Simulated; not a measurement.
# Migration path: V_O in BaZrO₃

An O vacancy in BaZrO₃ (Pm3̄m), in a supercell of 80 atoms with charge +2. A path for an O atom between two relaxed sites was found by the nudged elastic band method with three images, the highest of which climbs to the saddle (PBEsol). Points are images; the line only guides the eye.

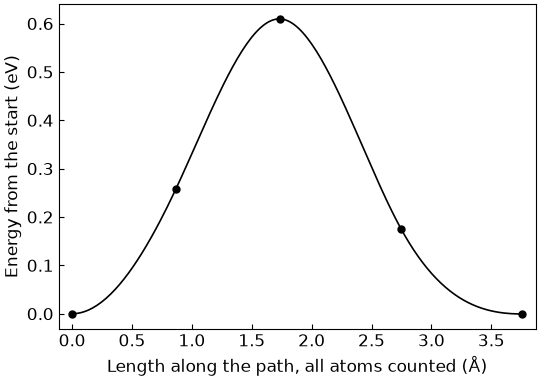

The barrier is 0.61 eV, the same both ways to within 0.01 eV. At the highest image the moving O atom is 1.94 Å from its nearest neighbour, a Zr atom, against 2.08 Å at the start. With an assumed attempt frequency of 10¹³ per second, that means about 570 hops per second at 300 K. Charged cells stand in a uniform background.

Unless a measurement is named, the values are calculated.

Cost of the run (nudged elastic band, PBEsol, Ba16Zr16O47, 79 atoms, charge +2, k-mesh 1×1×1, cutoff 420 eV): 53 min of wall time on 4 threads of Arm Neoverse N1, shared host.
